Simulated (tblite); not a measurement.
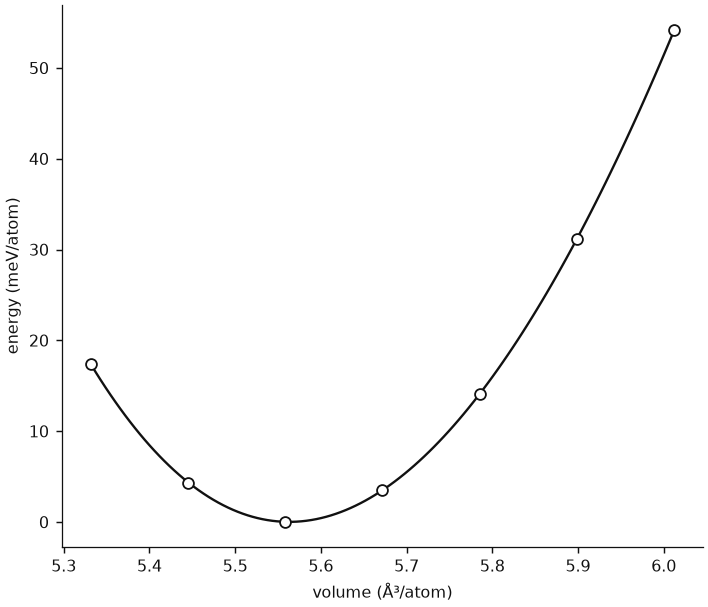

Method: tight-binding or semiempirical theory, no spin polarisation; energies at scaled volumes of the given cell, shape and fractions fixed, counted from the fit's minimum, third-order Birch-Murnaghan fit (tblite 0.8.0). Level: GFN2-xTB.

k mesh 1×1×1; occupations Fermi–Dirac; smearing width 0.05 eV; potentials the method's own minimal valence basis; program settings supercell 2,2,2, atoms in supercell 64.

Cell as given: a = 3.567 Å, b = 3.567 Å, c = 3.567 Å, α = 90.00°, β = 90.00°, γ = 90.00°; 8 atoms.

Figure. Energy against volume for C, space group Fd-3m (No. 227).

A third-order Birch–Murnaghan fit gives V0 = 5.56 Å³/atom, B0 = 541 GPa and B′ = 3.7. The energy is 17.36 meV/atom at volume 5.3315 Å³/atom and 54.19 meV/atom at 6.0122 Å³/atom; the lowest computed point is at volume 5.5584 Å³/atom (0.00 meV/atom).

Caveats: gamma point supercell; periodic multipoles.

Run time: the tblite run behind this took 61 s (wall time) on one thread of Arm Neoverse V2. The host was shared with other jobs.
